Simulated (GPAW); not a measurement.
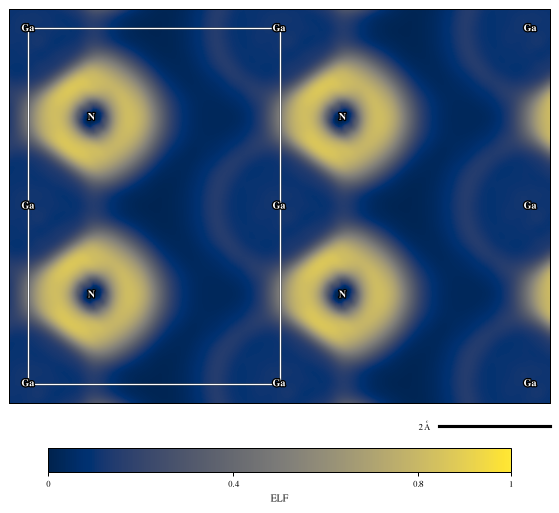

GaN. ELF on the (011) plane of the conventional cell.

Space group F-43m; a structure from a database of computed crystals, not necessarily the ambient phase; computed pressure about 5 GPa in this cell.

The calculation used Kohn-Sham DFT of a periodic cell, MS2, GPAW PAW data sets (gpaw-data 1.2.1) (GPAW 26.7.0).

Core electrons are frozen (PAW), and the valence fields are smoothed inside the atomic spheres.

Q: What do the fields say about this system?

A: The plane passes through Ga and N nuclei.
Ga–N (1.95 Å): the ELF peaks at about 0.85 in the valence shell of N, 0.7 Å from its nucleus, and is about 0.35 at the midpoint.

Q: Does the calculation give a band gap?

A: It is gapped, with a Kohn–Sham gap of 1.8 eV on the k-point mesh (the band edges may lie off the mesh, which would make the gap smaller).

Cost: the GPAW run behind this (2 atoms in its input) needed 10 s of wall time on one thread of Intel Xeon Platinum 8259CL (Skylake/Cascade Lake). The host was shared with other jobs.
